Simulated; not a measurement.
# Relaxation around C on the O site in BaO

C on the O site in BaO, a crystal with space group Fm3̄m: charge state −1, in a supercell of 54 atoms whose total spin moment was set to 1 μB. The atoms were relaxed with r²SCAN.

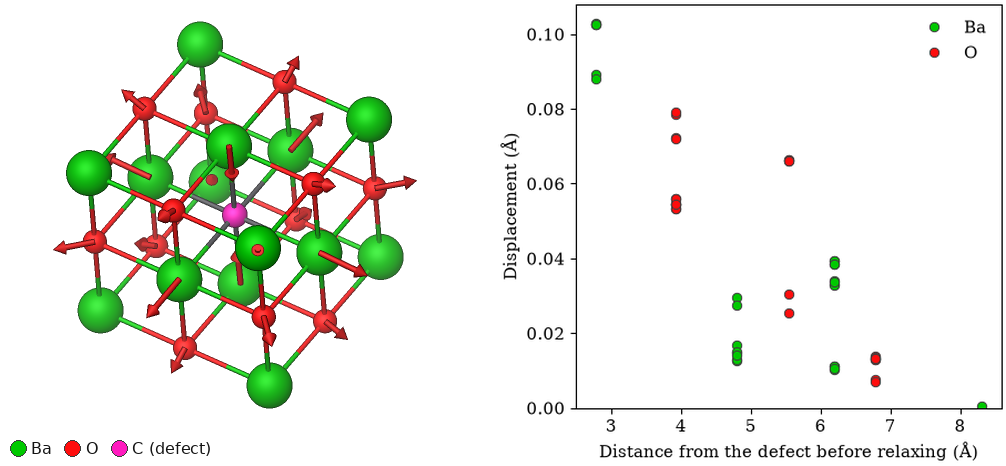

Left: the surroundings of the defect before relaxing, with arrows 15 times as long as the displacements. Right: how far each other atom moves.

The nearest neighbours of the C atom are six Ba. Some of them move toward it and others away: Ba from 2.77 Å to 2.68–2.87 Å. The largest displacement of another atom is 0.10 Å; beyond 5.9 Å, half the shortest distance between a defect and its periodic image, no atom moves by more than 0.04 Å.

Run time: 11 min on 4 threads of Arm Neoverse V1, shared host (relaxation of atoms, r2SCAN, spin-polarised, Ba27CO26, 54 atoms, charge -1, k-mesh 1×1×1, cutoff 500 eV).
